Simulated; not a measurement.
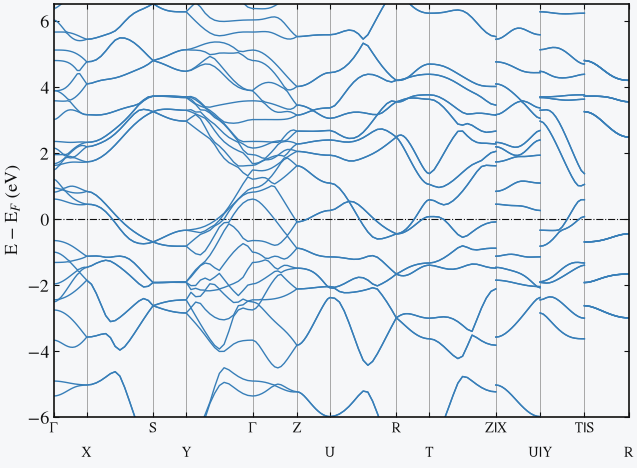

Band structure. Energies are counted from the Fermi level.

System: TiB, space group Pnma (No. 62), 8 atoms in the cell.

```cif
data_structure
_symmetry_space_group_name_H-M 'P 1'
_symmetry_Int_Tables_number 1
_cell_length_a 6.1139
_cell_length_b 3.0524
_cell_length_c 4.5678
_cell_angle_alpha 90.000
_cell_angle_beta 90.000
_cell_angle_gamma 90.000
_cell_volume 85.25
loop_
_atom_site_label
_atom_site_type_symbol
_atom_site_fract_x
_atom_site_fract_y
_atom_site_fract_z
_atom_site_occupancy
Ti1 Ti 0.17751 0.25000 0.12234 1
Ti2 Ti 0.82249 0.75000 0.87766 1
Ti3 Ti 0.32249 0.75000 0.62234 1
Ti4 Ti 0.67751 0.25000 0.37766 1
B1 B 0.02987 0.25000 0.59881 1
B2 B 0.97013 0.75000 0.40119 1
B3 B 0.47013 0.75000 0.09881 1
B4 B 0.52987 0.25000 0.90119 1
```

Level of theory: DFT PBEsol, scalar-relativistic, plane waves, PAW, no spin polarisation, 6×12×8 k mesh, 420 eV cutoff.

### Metal, semiconductor or insulator?

A metal: 4 bands cross the Fermi level along this path.

### On which lines of the path do bands cross the Fermi level?

Bands cross the Fermi level on X–S, Y–Γ, Γ–Z, Z–U, U–R, R–T, T–Z and Y–T, and not on Γ–X, S–Y, X–U and S–R.

The cell is at −5 GPa in this functional.

The PBEsol single point behind this (8 atoms in its input) took 7.8 min on one thread of Intel Xeon at 2.5 GHz (Skylake/Cascade Lake), with a peak memory of 0.87 GiB. Launch command: `dft run input.yaml --threads 1 --pin off --max-ram 2560MiB --backend cpu --events-out ev --progress --plain --runs-dir out`. The host was shared, and the program was a development build.
